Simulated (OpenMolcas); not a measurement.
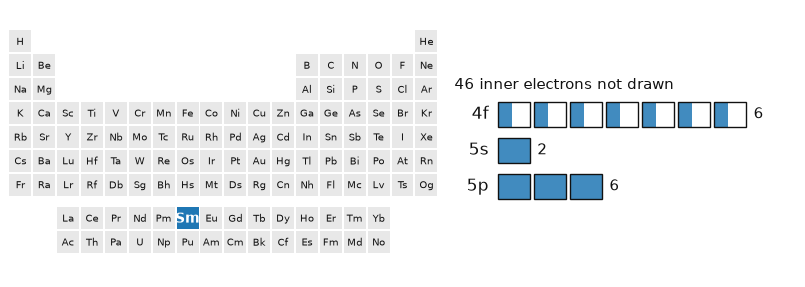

Left, the place of samarium in the periodic table; right, the outer shells of the leading configuration of the lowest level: a box for each of the 2l + 1 orbitals, shaded by the share of the shell that is filled, with the electron count at the right.

**Multiconfigurational calculation: Sm²⁺ (part 1 of 2)**

System: Sm²⁺, among 8 point charges of −1 e at 2.7 Å, hexagonal bipyramid (D6h), axial distortion 0.89, whose field is part of the energies.
Method: state-averaged CASSCF, active space 6 electrons in the shell 4f, basis ANO-RCC-VDZP, DKH2 scalar Hamiltonian, spin-orbit coupling by RASSI with atomic mean-field integrals (OpenMolcas).

### The input
```
&GATEWAY
Coord
1

Sm 0.0 0.0 0.0
Basis=ANO-RCC-VDZP
Group=XYZ
NoMove
AngMom=0.0 0.0 0.0
AMFI
XField
4 Angstrom 0
2.700000 0.000000 0.000000 -1.000000
1.350000 2.338269 0.000000 -1.000000
1.350000 -2.338269 0.000000 -1.000000
0.000000 0.000000 2.403000 -1.000000
&SEWARD
&RASSCF
FileOrb=start.orb
Symmetry=1
Spin=7
nActEl=6 0 0
Inactive=15 12
Ras2=0 7
CIRoot=7 7 1
SDav=7
CIMx=300
Iter=120 100
PrWF=0.3
OrbListing=Nothing
MaxOrb=0
>>> COPY $Project.JobIph JOB001
&RASSCF
FileOrb=start.orb
Symmetry=1
Spin=5
nActEl=6 0 0
Inactive=15 12
Ras2=0 7
CIRoot=140 140 1
SDav=140
CIMx=300
Iter=120 100
PrWF=0.3
OrbListing=Nothing
MaxOrb=0
CIOnly
>>> COPY $Project.JobIph JOB002
&RASSCF
FileOrb=start.orb
Symmetry=1
Spin=3
nActEl=6 0 0
Inactive=15 12
Ras2=0 7
CIRoot=162 162 1
SDav=588
CIMx=300
Iter=120 100
PrWF=0.3
OrbListing=Nothing
MaxOrb=0
CIOnly
>>> COPY $Project.JobIph JOB003
&RASSCF
FileOrb=start.orb
Symmetry=1
Spin=1
nActEl=6 0 0
Inactive=15 12
Ras2=0 7
CIRoot=162 162 1
SDav=490
CIMx=300
Iter=120 100
PrWF=0.3
OrbListing=Nothing
MaxOrb=0
CIOnly
>>> COPY $Project.JobIph JOB004
&RASSI
NrOfJobIphs=3 7 86 77
1 2 3 4 5 6 7
1 2 3 4 5 6 7 8 9 10 11 12 13 14 15 16 17 18 19 20 21 22 23 24 25 26 27
28 29 30 31 32 33 34 35 36 37 38 39 40 41 42 43 44 45 46 47 48 49 50 51
52 53 54 55 56 57 58 59 60 61 62 63 64 65 66 67 68 69 70 71 72 73 74 75
76 77 78 79 80 81 82 83 84 85 86
1 2 3 4 5 6 7 8 9 10 11 12 13 14 15 16 17 18 19 20 21 22 23 24 25 26 27
28 29 30 31 32 33 34 35 36 37 38 39 40 41 42 43 44 45 46 47 48 49 50 51
52 53 54 55 56 57 58 59 60 61 62 63 64 65 66 67 68 69 70 71 72 73 74 75
76 77
IphNames
JOB001
JOB002
JOB003
EJob
SpinOrbit
DIPRint=1.0
SOCoupling=1000.0
Subsets=2
Property=9
'ANGMOM' 1 'ANGMOM' 2 'ANGMOM' 3 'MLTPL  1' 1 'MLTPL  1' 2 'MLTPL  1' 3
'AMFI' 1 'AMFI' 2 'AMFI' 3
SOProperty=3
'ANGMOM' 1 'ANGMOM' 2 'ANGMOM' 3
```

The file start.orb holds starting orbitals from an earlier step. A driver script formed the levels outside the program, from RASSI's spin-orbit matrix and the active-space energies, averaged over the components of each term or state.

Hardware: 1 thread of Arm Neoverse V1, 24 GiB of memory available, shared host.

Run as:
```bash
OMP_NUM_THREADS=1 MOLCAS_MEM=2252 MOLCAS_PROJECT=a pymolcas a.inp > a.log  # once for each step of the input, in one work folder
```

### Log (extracts)
```
--- SEWARD ---
Basis set label: SM.ANO-RCC...7S6P4D2F1G.

      Electronic valence basis set:
      ------------------
      Associated Effective Charge  62.000000 au
      Associated Actual Charge     62.000000 au
      Nuclear Model: Point charge

      Shell  nPrim  nBasis  Cartesian Spherical Contaminant
         s      25       7        X
         p      22       6        X
         d      15       4                 X
         f      11       2                 X
         g       4       1                 X
                  Relativistic Douglas-Kroll-Hess integrals:
                    - DKH order of Hamiltonian: 2
                    - DKH order of Properties : 0
                  Atomic mean-field integrals
--- RASSCF ---
Wave function specifications:
      -----------------------------

      Number of closed shell electrons          54
      Number of electrons in active shells       6
      Max number of holes in RAS1 space          0
      Max nr of electrons in RAS3 space          0
      Number of inactive orbitals               27
      Number of active orbitals                  7
      Number of secondary orbitals              34
      Spin quantum number                      3.0
      State symmetry                             1
Orbital specifications:
      -----------------------

      Symmetry species                           1   2
                                                ag  au
      Frozen orbitals                            0   0
      Inactive orbitals                         15  12
      Active orbitals                            0   7
      RAS1 orbitals                              0   0
      RAS2 orbitals                              0   7
      RAS3 orbitals                              0   0
      Secondary orbitals                        21  13
      Deleted orbitals                           0   0
      Number of basis functions                 36  32
      Number of CSFs                             7
      Number of root(s) required                 7
      Iter CI   SX   CI       RASSCF       Energy    max ROT     max BLB   max BLB  Level Ln srch  Step   QN
          iter iter root      energy       change     param      element    value   shift minimum  type update
 Nr of preliminary CI iterations:   1
      Total energies have been shifted. Add               -10000.00 au
        1   1   10    0  -421.10549809    0.00E+00   2.56E-02   11  24 1  5.49E-02*  0.58   0.00    SX    NO
        2   1    9    0  -421.11029546   -4.80E-03*  1.50E-02    9  25 2  3.76E-02*  0.49   0.00    SX    NO
        3   1    9    0  -421.11180600   -1.51E-03* -1.04E-02   10  23 1  2.34E-02*  0.55   0.00    SX    NO
        4   1    9    0  -421.11250023   -6.94E-04*  6.56E-03    9  25 2  1.58E-02*  0.51   0.00    SX    NO
        5   1    8    0  -421.11277525   -2.75E-04* -2.59E-03   13  26 1  1.04E-02*  0.54   0.60    LS   YES
        6   1    7    0  -421.11299767   -2.22E-04* -3.15E-04   10  20 2  9.63E-04*  0.53   1.01    QN   YES
        7   1    7    0  -421.11299971   -2.04E-06* -2.17E-04   10  20 2  4.54E-04*  0.52   1.69    LS   YES
        8   1    6    0  -421.11300012   -4.08E-07* -3.35E-05   10  20 2  1.03E-04*  0.52   1.00    QN   YES
        9   1    5    0  -421.11300015   -3.23E-08*  5.44E-06   15  16 1 -2.10E-05   0.52   1.08    QN   YES
       10   1    4    0  -421.11300015   -6.28E-10  -1.69E-06   15  16 1 -6.22E-06   0.52   1.24    QN   YES
      Convergence after 10 iterations
       11   1    4    0  -421.11300015   -6.18E-11  -1.69E-06   15  17 1  5.48E-07   0.52   1.24    QN   YES
      Natural orbitals and occupation numbers for root  1
      sym 2:   1.000000   1.000000   1.000000   1.000000   1.000000   1.000000   0.000000
      Natural orbitals and occupation numbers for root  2
      sym 2:   0.000000   1.000000   1.000000   1.000000   1.000000   1.000000   1.000000
      Natural orbitals and occupation numbers for root  3
      sym 2:  -0.000000   1.000000   1.000000   1.000000   1.000000   1.000000   1.000000
::    RASSCF root number  1 Total energy: -10421.11389893
::    RASSCF root number  2 Total energy: -10421.11362129
::    RASSCF root number  3 Total energy: -10421.11357467
::    RASSCF root number  4 Total energy: -10421.11285986
::    RASSCF root number  5 Total energy: -10421.11285986
::    RASSCF root number  6 Total energy: -10421.11209324
::    RASSCF root number  7 Total energy: -10421.11209324
--- RASSCF ---
Wave function specifications:
      -----------------------------

      Number of closed shell electrons          54
      Number of electrons in active shells       6
      Max number of holes in RAS1 space          0
      Max nr of electrons in RAS3 space          0
      Number of inactive orbitals               27
      Number of active orbitals                  7
      Number of secondary orbitals              34
      Spin quantum number                      2.0
      State symmetry                             1
Orbital specifications:
      -----------------------

      Symmetry species                           1   2
                                                ag  au
      Frozen orbitals                            0   0
      Inactive orbitals                         15  12
      Active orbitals                            0   7
      RAS1 orbitals                              0   0
      RAS2 orbitals                              0   7
      RAS3 orbitals                              0   0
      Secondary orbitals                        21  13
      Deleted orbitals                           0   0
      Number of basis functions                 36  32
      Number of CSFs                           140
      Number of root(s) required               140
      Iter CI   SX   CI       RASSCF       Energy    max ROT     max BLB   max BLB  Level Ln srch  Step   QN
          iter iter root      energy       change     param      element    value   shift minimum  type update
 Nr of preliminary CI iterations:   1
        1   1    0    0-10420.91279612    0.00E+00   0.00E+00   14  27 2 -1.80E-02*  0.00   0.00    SX    NO
      Natural orbitals and occupation numbers for root  1
      sym 2:   0.761265   0.889347   0.926043   0.780910   0.902714   0.913447   0.826276
      Natural orbitals and occupation numbers for root  2
      sym 2:   0.761295   0.889156   0.909947   0.784879   0.913607   0.819480   0.921636
      Natural orbitals and occupation numbers for root  3
      sym 2:   0.919064   0.897470   0.906233   0.784957   0.906331   0.833151   0.752794
::    RASSCF root number  1 Total energy: -10421.01450488
::    RASSCF root number  2 Total energy: -10421.01450488
::    RASSCF root number  3 Total energy: -10421.01436422
::    RASSCF root number  4 Total energy: -10421.01436422
::    RASSCF root number  5 Total energy: -10421.01402401
::    RASSCF root number  6 Total energy: -10421.00075326
::    RASSCF root number  7 Total energy: -10421.00075326
::    RASSCF root number  8 Total energy: -10421.00068287
::    RASSCF root number  9 Total energy: -10421.00067328
::    RASSCF root number 10 Total energy: -10421.00047166
::    RASSCF root number 11 Total energy: -10421.00047166
::    RASSCF root number 12 Total energy: -10421.00007732
::    RASSCF root number 13 Total energy: -10421.00004510
::    RASSCF root number 14 Total energy: -10421.00004510
::    RASSCF root number 15 Total energy: -10420.99993060
::    RASSCF root number 16 Total energy: -10420.99953470
::    RASSCF root number 17 Total energy: -10420.99953470
::    RASSCF root number 18 Total energy: -10420.99920012
::    RASSCF root number 19 Total energy: -10420.99920012
::    RASSCF root number 20 Total energy: -10420.99907907
::    RASSCF root number 21 Total energy: -10420.99865229
::    RASSCF root number 22 Total energy: -10420.99865229
::    RASSCF root number 23 Total energy: -10420.99523632
::    RASSCF root number 24 Total energy: -10420.99523632
::    RASSCF root number 25 Total energy: -10420.99497150
::    RASSCF root number 26 Total energy: -10420.99483254
::    RASSCF root number 27 Total energy: -10420.99483254
::    RASSCF root number 28 Total energy: -10420.99447248
::    RASSCF root number 29 Total energy: -10420.99447248
::    RASSCF root number 30 Total energy: -10420.99435854
--- RASSCF ---
Wave function specifications:
      -----------------------------

      Number of closed shell electrons          54
      Number of electrons in active shells       6
      Max number of holes in RAS1 space          0
      Max nr of electrons in RAS3 space          0
      Number of inactive orbitals               27
      Number of active orbitals                  7
      Number of secondary orbitals              34
      Spin quantum number                      1.0
      State symmetry                             1
Orbital specifications:
      -----------------------

      Symmetry species                           1   2
                                                ag  au
      Frozen orbitals                            0   0
      Inactive orbitals                         15  12
      Active orbitals                            0   7
      RAS1 orbitals                              0   0
      RAS2 orbitals                              0   7
      RAS3 orbitals                              0   0
      Secondary orbitals                        21  13
      Deleted orbitals                           0   0
      Number of basis functions                 36  32
      Number of CSFs                           588
      Number of root(s) required               162
      Iter CI   SX   CI       RASSCF       Energy    max ROT     max BLB   max BLB  Level Ln srch  Step   QN
          iter iter root      energy       change     param      element    value   shift minimum  type update
 Nr of preliminary CI iterations:   1
        1   1    0    0-10420.90650861    0.00E+00   0.00E+00   14  27 2 -1.95E-02*  0.00   0.00    SX    NO
      Natural orbitals and occupation numbers for root  1
      sym 2:   0.837328   0.864105   0.863672   0.876724   0.864105   0.863672   0.830393
      Natural orbitals and occupation numbers for root  2
      sym 2:   0.820559   0.864371   0.865200   0.877225   0.871518   0.868210   0.832917
      Natural orbitals and occupation numbers for root  3
      sym 2:   0.877234   0.863467   0.871441   0.832964   0.866057   0.868282   0.820555
::    RASSCF root number  1 Total energy: -10420.93091389
::    RASSCF root number  2 Total energy: -10420.93090273
::    RASSCF root number  3 Total energy: -10420.93090273
::    RASSCF root number  4 Total energy: -10420.92617567
::    RASSCF root number  5 Total energy: -10420.92614779
::    RASSCF root number  6 Total energy: -10420.92614779
::    RASSCF root number  7 Total energy: -10420.92607575
::    RASSCF root number  8 Total energy: -10420.92607575
::    RASSCF root number  9 Total energy: -10420.92602152
::    RASSCF root number 10 Total energy: -10420.92573917
::    RASSCF root number 11 Total energy: -10420.92567081
::    RASSCF root number 12 Total energy: -10420.92567081
::    RASSCF root number 13 Total energy: -10420.92566698
::    RASSCF root number 14 Total energy: -10420.92566698
::    RASSCF root number 15 Total energy: -10420.92559282
::    RASSCF root number 16 Total energy: -10420.92559282
::    RASSCF root number 17 Total energy: -10420.92555526
::    RASSCF root number 18 Total energy: -10420.92554894
::    RASSCF root number 19 Total energy: -10420.92553788
::    RASSCF root number 20 Total energy: -10420.92553788
::    RASSCF root number 21 Total energy: -10420.92551128
::    RASSCF root number 22 Total energy: -10420.92551128
::    RASSCF root number 23 Total energy: -10420.92547541
::    RASSCF root number 24 Total energy: -10420.92546241
::    RASSCF root number 25 Total energy: -10420.92546241
::    RASSCF root number 26 Total energy: -10420.92544897
::    RASSCF root number 27 Total energy: -10420.92230987
::    RASSCF root number 28 Total energy: -10420.92228053
::    RASSCF root number 29 Total energy: -10420.92221463
::    RASSCF root number 30 Total energy: -10420.92221463
--- RASSCF ---
Wave function specifications:
      -----------------------------

      Number of closed shell electrons          54
      Number of electrons in active shells       6
      Max number of holes in RAS1 space          0
      Max nr of electrons in RAS3 space          0
      Number of inactive orbitals               27
      Number of active orbitals                  7
      Number of secondary orbitals              34
      Spin quantum number                      0.0
      State symmetry                             1
Orbital specifications:
      -----------------------

      Symmetry species                           1   2
                                                ag  au
      Frozen orbitals                            0   0
      Inactive orbitals                         15  12
      Active orbitals                            0   7
      RAS1 orbitals                              0   0
      RAS2 orbitals                              0   7
      RAS3 orbitals                              0   0
      Secondary orbitals                        21  13
      Deleted orbitals                           0   0
      Number of basis functions                 36  32
      Number of CSFs                           490
      Number of root(s) required               162
      Iter CI   SX   CI       RASSCF       Energy    max ROT     max BLB   max BLB  Level Ln srch  Step   QN
          iter iter root      energy       change     param      element    value   shift minimum  type update
 Nr of preliminary CI iterations:   1
        1   1    0    0-10420.85935527    0.00E+00   0.00E+00   14  27 2 -2.37E-02*  0.00   0.00    SX    NO
      Natural orbitals and occupation numbers for root  1
      sym 2:   0.836962   0.861546   0.867331   0.879225   0.867331   0.861546   0.826060
      Natural orbitals and occupation numbers for root  2
      sym 2:   0.008998   1.000348   0.997998   1.015459   1.000348   0.997999   0.978849
      Natural orbitals and occupation numbers for root  3
      sym 2:   0.000418   0.999971   0.999944   1.013262   0.999971   0.999944   0.986489
::    RASSCF root number  1 Total energy: -10420.89316769
::    RASSCF root number  2 Total energy: -10420.88963130
::    RASSCF root number  3 Total energy: -10420.88963092
::    RASSCF root number  4 Total energy: -10420.88957880
::    RASSCF root number  5 Total energy: -10420.88957040
::    RASSCF root number  6 Total energy: -10420.88957040
::    RASSCF root number  7 Total energy: -10420.88954900
::    RASSCF root number  8 Total energy: -10420.88954900
::    RASSCF root number  9 Total energy: -10420.88953557
::    RASSCF root number 10 Total energy: -10420.88920169
::    RASSCF root number 11 Total energy: -10420.88915033
::    RASSCF root number 12 Total energy: -10420.88915033
::    RASSCF root number 13 Total energy: -10420.88902019
::    RASSCF root number 14 Total energy: -10420.88902019
::    RASSCF root number 15 Total energy: -10420.88885476
::    RASSCF root number 16 Total energy: -10420.88881932
::    RASSCF root number 17 Total energy: -10420.88881932
::    RASSCF root number 18 Total energy: -10420.88881514
::    RASSCF root number 19 Total energy: -10420.88863751
::    RASSCF root number 20 Total energy: -10420.88863751
::    RASSCF root number 21 Total energy: -10420.88846946
::    RASSCF root number 22 Total energy: -10420.88846946
::    RASSCF root number 23 Total energy: -10420.88846911
::    RASSCF root number 24 Total energy: -10420.88846911
::    RASSCF root number 25 Total energy: -10420.88838826
::    RASSCF root number 26 Total energy: -10420.88838793
::    RASSCF root number 27 Total energy: -10420.88416691
::    RASSCF root number 28 Total energy: -10420.88416691
::    RASSCF root number 29 Total energy: -10420.88410773
::    RASSCF root number 30 Total energy: -10420.88410773
```

(Continued in part 2.) Outcome of the run: converged.

Timing: the OpenMolcas run behind this took 89 s (wall time) on one thread of Arm Neoverse V1. The machine was shared, so the time is rough.
